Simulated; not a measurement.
# CaO (Fm-3m): K_Ca, q = 0, part 2 of 2

One charge state (0) of a substitutional impurity in CaO (Fm-3m), run in a cell of 54 host atoms with 1 Ca taken out and 1 K put in.

Plane-wave PAW DFT, r2SCAN; relaxation and single points of a defect supercell.

So far: The structure; Relaxation, r2SCAN.

## Step 2: Relaxation, r2SCAN (continued)

Level of this step: plane-wave PAW DFT, r2SCAN; relaxation of all atoms of a defect supercell; PAW set soft_1.

The steps of the relaxation:

```tsv
step	energy less that of the first step (eV)	largest force component (eV/Å)
1	0.0000	2.0899
2	-0.9379	0.7202
3	-1.1895	0.0653
4	-1.1912	0.0206
5	-1.1913	0.0180
6	-1.1915	0.0008
7	-1.1915	0.0005
8	-1.1915	0.0005
9	-1.1915	0.0015
10	-1.1914	0.0123
```

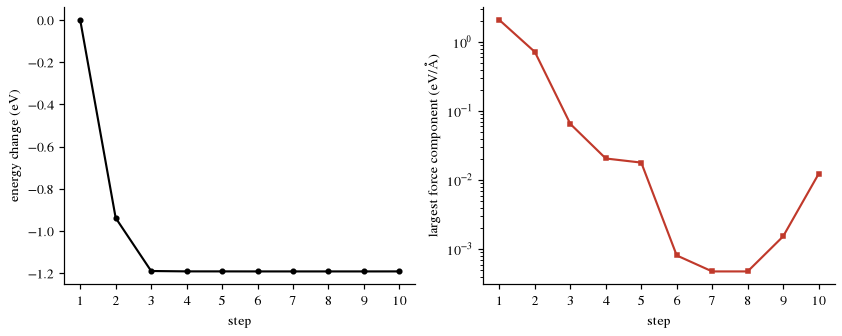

Energy and largest force along the relaxation.

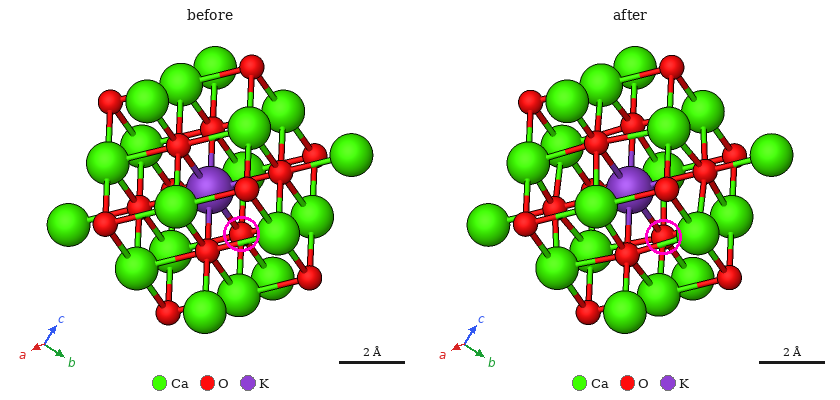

Before and after: the atoms that start within 5 Å of the centre. O32, which moves most, is ringed if it is among them.

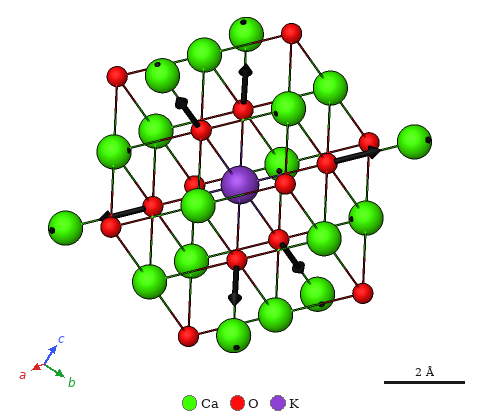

Displacements in the relaxation from the typed sites near the centre, exaggerated, the mean shift taken out; the longest in the cell stands for 0.16 Å.

The atoms that moved most (Å, from the sites as typed, ahead of the random displacement, the mean shift of all atoms taken out):

```tsv
atom	dx	dy	dz	length
O32	0.000	-0.158	-0.001	0.158
O46	-0.001	0.157	0.002	0.158
O44	-0.157	0.001	0.001	0.157
O50	-0.001	0.002	0.156	0.156
O34	0.156	0.000	-0.001	0.156
O28	0.003	-0.001	-0.156	0.156
Ca7	-0.016	-0.002	-0.003	0.017
Ca23	0.017	0.001	0.003	0.017
```

The largest force component ends at 0.0123 eV/Å, within the tolerance of 0.02 eV/Å. The energy fell by 1.19 eV, counted from the randomly displaced start.

Neighbours of K51 at the end:

```tsv
atom	distance (Å)
O50	2.553
O28	2.554
O34	2.554
O44	2.554
O32	2.555
O46	2.556
Ca33	3.382
Ca13	3.382
Ca37	3.382
Ca21	3.383
Ca15	3.383
Ca53	3.383
Ca47	3.383
Ca9	3.384
Ca45	3.384
Ca49	3.384
```

## Step 3: Levels and charges at this geometry

Defect states can disperse in a cell of this size, so the energy is taken again at a 2×2×2 shifted mesh, on the relaxed structure. This run also reports how far each state near the gap is spread, and the spin density at the nuclei.

The sampling is now a 2×2×2 shifted mesh.

Input file q0_M1.point/input.yaml:

```yaml
crystal:
  checkpoint: "../q0_M1.relax.run"
  host: checkpoint
basis:
  ecutwfc: 500
  xc_grid: 2
hamiltonian:
  xc: r2scan
  pseudopotentials: { kind: paw, paw: { folder: soft_1 } }
kpoints:
  mp_grid: { grid: [2, 2, 2], shift: [0.5, 0.5, 0.5] }
magnetization:
  spin_polarized: true
  initial_magnetization: 1
  spin_locking: { lock_magnetization: hard }
scf:
  occupations: { method: fermi_dirac, width: 0.01 }
  max_iter: 60
output:
  forces: true
  eigenvalues: true
  charged_corrections:
    epsilon: 3.85
    static_epsilon: 16.67
    defect_position: [0.666667, 0.666667, 0.333333]
  eigenstates: { localisation: true }
  populations: true
  efg: {}
checkpoint:
  read: "../q0_M1.relax.run"
  write: "../q0_M1.point.run"
  compress: false
  write_wavefunctions: false
  write_every: 100000
```

Started as:

```bash
$ dft run input.yaml --threads 4 --pin off --max-ram 15073MiB --backend cpu --events-out ev --progress --plain --runs-dir out
```

Numbers of over 12 decimals in the logs are rounded to 6 here.

The log of the run:

```text
[...]
crystal.checkpoint: the structure is that of <dir>, a `relax` run, at its step 10: its result, under r2scan at a charge of 0 e; 54 atoms read, 0 with a starting moment; crystal.structure_sha256 for this input is
[...]
Crystal: 54 atoms, lattice volume = 744.345 Å³
Basis set: ecut = 500 eV, 18883 PW (Γ), exchange–correlation on 150×150×150 points (8 copies of the dense FFT grid, shifted against one another)
Bands: 270, of which v1, the nominal top of the filled ones, is band 216 counted from 1 (215 counted from 0)
Symmetry: 1 space group operations
[...]
k-points: 4 of 8 (time reversal used)
[...]
Stability of the state it starts from, as read at its close in the collinear treatment: not read, because the mixer in use, unlike msr1, does not test its closes by its own steps (another_mixer); its run was given moments
Starting moments: Σ|m| = 1 μB on 54 of 54 sites; this step starts from the density that it was given
[...]
SCF iter   1: F=—  HF=-64355.604258 eV  |F-HF|=—  |Δ(HF+E_count)|=         —  Δρ=2.66e-3 (↑3.65e-4 ↓2.66e-3)  dr2=3.21e-2  dr2_τ=4.72e-4  dr2_m=1.19e-2  M=1.000 μB ∫|m|=1.211 μB  β_m=1.20  ethr=6.67e-6  ⟨swp⟩=17.2  Hψ=22742  notcnv=0  defer=57
[...]
spin=Collinear: Kerker preconditioning applied to the charge; magnetization (m = ρ↑ − ρ↓) channel mixes plain (no charge-response kernel on spin).
SCF iter   2: F=—  HF=-64355.610084 eV  |F-HF|=—  |Δ(HF+E_count)|=   5.83e-3  Δρ=1.75e-3 (↑9.48e-4 ↓1.75e-3)  dr2=3.91e-2  dr2_τ=1.79e-4  dr2_m=1.45e-3  M=1.000 μB ∫|m|=1.208 μB  β_m=1.20  ethr=6.67e-6  ⟨swp⟩=2.4  Hψ=3504  notcnv=0  defer=342  κ⁻¹=1.0e0(r=1)
[...]
SCF iter  14: F=-64355.612811 eV  HF=-64355.612811 eV  |F-HF|=2.90e-9  |Δ(HF+E_count)|=   1.09e-8  Δρ=5.15e-7 (↑4.70e-7 ↓5.15e-7)  dr2=3.58e-9  dr2_τ=1.17e-10  dr2_m=2.25e-10  M=1.000 μB ∫|m|=1.201 μB  ethr=2.50e-12  ⟨swp⟩=2.1  Hψ=3730  notcnv=0
SCF 1 converged in 14 iterations: F = -64355.612811 eV  dr2 = 3.58e-9
[...]
this state was not tested for a lower state beside it, because the mixer in use, unlike msr1, does not test its closes by its own steps (another_mixer; see scf.mixing.algorithm and scf.lower_state_search)
SCF converged after 14 iterations
Magnetization: 1.0000 μB (216.0000 up, 215.0000 down)
Absolute magnetization: 1.2024 μB (∫|ρ↑−ρ↓|, with the PAW one-centre terms)
[...]
Per-site moments (μB) at R_I (Å): [(-0.00071279, 0.930218), (0.035720, 0.988301), (-0.000868641, 0.988130), [... 51 left out ...]
Free energy (F): -64355.612811 eV
[...]
Internal energy: -64355.608001 eV  (E = F + TS)
E sigma→0 (E₀):  -64355.610406 eV
Entropy (-TS):   -0.004810 eV (-0.089 meV/atom)
Fermi energy:    7.265164 (↑ 9.556743, ↓ 7.264593) eV
[...]
--- Forces (eV/Å), atoms counted from 1 ---
  atom   1  Ca    -0.01492412     0.03174923     0.00613613
  atom   2  O     -0.02146235     0.00937215    -0.00159490
  [... 18 atoms left out ...]
  atom  21  Ca     0.05146864     0.02528479     0.00580574
  [... 6 atoms left out ...]
  atom  28  O     -0.00752010     0.01954607     0.01610680
  [... 3 atoms left out ...]
  atom  32  O      0.00563135     0.01966430     0.01730065
  atom  33  Ca    -0.00251722    -0.00621721    -0.04208969
  atom  34  O     -0.02711325    -0.00872076     0.00008879
  [... 2 atoms left out ...]
  atom  37  Ca     0.00069846     0.01689444     0.02545566
  [... 6 atoms left out ...]
  atom  44  O      0.03210059     0.00481677    -0.00010104
  [... 1 atom left out ...]
  atom  46  O     -0.00347675    -0.02233381    -0.02379237
  [... 3 atoms left out ...]
  atom  50  O      0.00091004    -0.01959193    -0.01848200
  atom  51  K     -0.00081475     0.00126503    -0.00049333
  [... 3 atoms left out ...]
  max |Σ_I F_I| component: 6.58e-2 eV/Å
--- PAW observables at the nuclei: V_zz in 10²¹ V/m², potentials from the cell's mean, atoms counted from 1 ---
  [... 40 lines on atoms farther from the defect left out ...]
  atom  21  Ca V_zz =    -0.850346   η = 0.9664   by run symmetry: allowed
            electrostatic potential = -2216.660288 V   contact ρ = 41613.970335 e/Å³   contact ρ_s (e/Å³): all electrons -0.039103, valence -0.040366
  [... 12 lines on atoms farther from the defect left out ...]
  atom  28  O  V_zz =    -1.318807   η = 0.2466   by run symmetry: allowed
[...]
atom  32  O  V_zz =    -1.385538   η = 0.1318   by run symmetry: allowed
[...]
atom  33  Ca V_zz =    -0.851079   η = 0.8502   by run symmetry: allowed
[...]
atom  34  O  V_zz =    -1.271079   η = 0.4413   by run symmetry: allowed
[...]
atom  37  Ca V_zz =    -0.840718   η = 0.9739   by run symmetry: allowed
[...]
atom  44  O  V_zz =    -1.272656   η = 0.4342   by run symmetry: allowed
[...]
atom  46  O  V_zz =    -1.389239   η = 0.1227   by run symmetry: allowed
[...]
atom  50  O  V_zz =    -1.322336   η = 0.2465   by run symmetry: allowed
[...]
atom  51  K  V_zz =    -0.438878   η = 0.4067   by run symmetry: allowed
[...]
--- Band table (eV; the first three rows and the last of 8) ---
[...]
[... further k-points left out ...]
--- Löwdin populations: 54 sites ---
  site symbol       q [e]    m [muB]
     0     Ca      8.3320    -0.0019
     1      O      7.3486     0.0375
  [... 18 atoms left out ...]
    20     Ca      8.3288    -0.0016
  [... 6 atoms left out ...]
    27      O      7.3303     0.0830
  [... 3 atoms left out ...]
    31      O      7.3355     0.0740
    32     Ca      8.3290    -0.0015
    33      O      7.3230     0.0959
  [... 2 atoms left out ...]
    36     Ca      8.3292    -0.0015
  [... 6 atoms left out ...]
    43      O      7.3233     0.0954
  [... 1 atom left out ...]
    45      O      7.3355     0.0739
  [... 3 atoms left out ...]
    49      O      7.3300     0.0835
    50      K      8.2379    -0.0007
  [... 3 atoms left out ...]
  spilling = 0.017939 (of n_electrons = 431.000000)
```

Elapsed: 3.9 min, on 4 threads of Arm Neoverse V2, shared host; peak memory 5.3 GiB.

In the SCF lines HF is the Harris–Foulkes energy and dr2 the Hartree energy of the density residual, in eV; the loop may stop once dr2 is under the threshold and the program's other checks hold. Hψ counts applications of the Hamiltonian.

Under r2SCAN at a 2×2×2 shifted mesh the largest force component on this structure is 0.05 eV/Å.

From eigenstates.tsv, first k-point; energies on the run's zero. The participation number counts the atoms that a state is spread over, of 54; bands count from 0.

```tsv
spin	band	energy (eV)	occupation	participation	largest share on	share
down	208	7.007	1.00	22.5	O10	0.07
down	209	7.031	1.00	26.2	O32	0.06
down	210	7.050	1.00	20.6	O18	0.06
down	211	7.104	1.00	20.8	O32	0.11
down	212	7.108	1.00	21.0	O34	0.10
down	213	7.191	1.00	19.7	O34	0.08
down	214	7.343	0.00	22.6	O32	0.08
down	215	7.351	0.00	21.0	O34	0.10
down	216	12.093	0.00	44.5	Ca5	0.03
down	217	12.150	0.00	44.5	Ca17	0.03
down	218	12.155	0.00	44.8	Ca41	0.03
up	210	6.949	1.00	20.1	O24	0.07
up	211	6.971	1.00	19.9	O34	0.10
up	212	6.983	1.00	15.6	O32	0.14
up	213	7.126	1.00	27.9	O32	0.05
up	214	7.223	1.00	29.7	O10	0.04
up	215	7.228	1.00	29.6	O32	0.04
up	216	12.094	0.00	44.5	Ca5	0.03
up	217	12.151	0.00	44.5	Ca17	0.03
up	218	12.156	0.00	44.8	Ca41	0.03
up	219	12.624	0.00	44.9	Ca29	0.03
up	220	12.626	0.00	44.8	Ca7	0.03
```

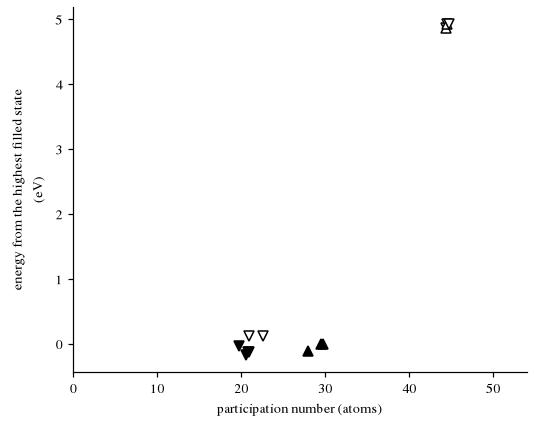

States next to the filling edge at the first k-point: energy against spread. Filled marks are occupied, open marks empty; triangles up and down are the spins.

Löwdin populations of the atoms near the centre, and their excess over far atoms of the same element, which can also hold differences between inequivalent host sites (the log counts sites from 0):

```tsv
atom	distance from the centre (Å)	electrons	excess
K51	0.01	8.238	-
O32	2.55	7.335	-0.014
O34	2.55	7.323	-0.026
O50	2.55	7.330	-0.019
O28	2.55	7.330	-0.019
O44	2.56	7.323	-0.026
O46	2.56	7.336	-0.014
Ca21	3.38	8.329	-0.005
```

The largest moments in the atoms' spheres: O34 0.09, O44 0.09, O6 0.08, O50 0.08, O28 0.08, O32 0.07 μB.

Contact couplings A = (2/3) μ0 ge μB gN μN ρs / (2S h), for each element's most abundant magnetic isotope:

```tsv
atom	isotope	distance from the centre (Å)	contact spin density (e/Å³)	A (MHz)
O34	17O	2.55	0.0765	-6.9
O44	17O	2.56	0.0762	-6.8
O6	17O	7.19	0.0743	-6.7
O50	17O	2.55	0.0665	-6.0
O28	17O	2.55	0.0661	-5.9
O32	17O	2.55	0.0589	-5.3
O46	17O	2.56	0.0588	-5.3
O18	17O	5.36	0.0342	-3.1
O12	17O	5.36	0.0341	-3.1
O2	17O	5.36	0.0323	-2.9
```

From the caveats of place-levels on the r2SCAN run of this state at a 2×2×2 shifted mesh, each cut to its opening words:

- charge 0 (1 μB): its alignment with the host at atomic sites is doubtful: the cell is too small to show whether the defect's potential has decayed: take a larger one
- charge 0 (1 μB): flagged: stability check not made

## Step 4: Results

| Property | Result |
| --- | --- |
| charge | 0 |
| total moment | 1.00 μB, locked in the input |
| energy gained in the first finished relaxation of this state as set up | 1.19 eV, from the randomly displaced start |
| largest displacement from the ideal sites | 0.16 Å |
| neighbours of K51 | O 2.55, O 2.55, O 2.55, O 2.55, O 2.56, O 2.56 Å |
| move of K51 off its site | 0.00 Å |
| states at the filling edge | filled in part |
| largest moment in an atom's sphere | 0.09 μB on O34; 2 others come within a tenth of that |

What this shows: At charge 0 the cell relaxes by 1.19 eV from its start (a figure that depends in part on that start) in its first finished relaxation; after the last one (r2SCAN) atoms stand up to 0.16 Å from the ideal sites. place-levels (r2SCAN) holds charge 0 at 1 μB, and puts (+1/0) at -0.01 eV (with band filling) and (0/−1) at 0.08 eV above the valence top, with a gap of 4.20 eV. The energy fell by 1.191 eV from the randomly displaced start; against the sites as typed, O32 ends farthest off, by 0.16 Å, once the mean shift is taken out. Under r2SCAN at a 2×2×2 shifted mesh, some levels at the filling edge are filled in part, under a smearing of 0.01 eV. Under r2SCAN the spin or a carrier reads as spread out; as far as it is, those hyperfine couplings shrink as the cell grows and aren't those of a centre alone. Keep in mind: r2SCAN makes the gap too small and tends to spread out bound carriers.

[Logs are printed without paths, hosts, clocks, repeated set-up lines and the standing remarks that a program may print on its own settings, such as how far it seeks lower states.]

[Hosts, paths, dates, database ids (printed as entryN), source tags and the programs' standing remarks are cut or masked in the printed files.]

[A defect's name tells the site on which it was built; relaxed atoms can leave that site.]

[For some hosts the program warned that the k-mesh of the response run may be too coarse for force constants and the static dielectric constant; such warnings are not shown here.]
